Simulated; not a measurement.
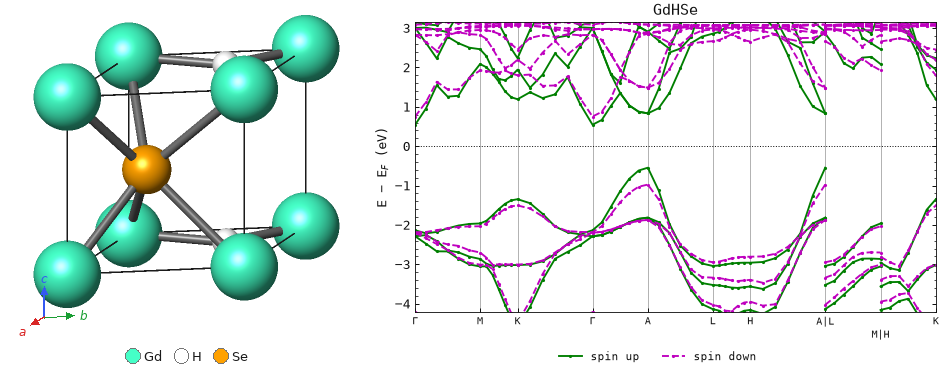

Band structure, beside the structure. Energies are counted from the Fermi level. The path has few k points, so lines between them are rough.

The material is GdHSe, space group P-6m2 (No. 187), 3 atoms in the cell, GdHSe type.

DFT PBEsol+U, scalar-relativistic, plane waves, PAW, Ueff = 6 eV on Gd f, spin-polarised, 8×8×6 k mesh, Gaussian smearing of 0.05 eV.

### Read off the fundamental gap and say whether it is direct.

The bands leave a gap. The gap along this path is 1.09 eV and indirect, from the valence-band top at A to the conduction-band bottom at Γ; the smallest direct gap is 1.38 eV, at A. The top filled level has spin up and the bottom empty one spin up.

Spin-orbit coupling is left out, which matters for Gd.

A run of the calculation behind this (3 atoms in its input, 2 SCF iterations) took 2.5 min (wall time) on 4 threads of Arm Neoverse V1, with a peak memory of 1.6 GiB. The host was shared, so the time is rough. The program was a development build.
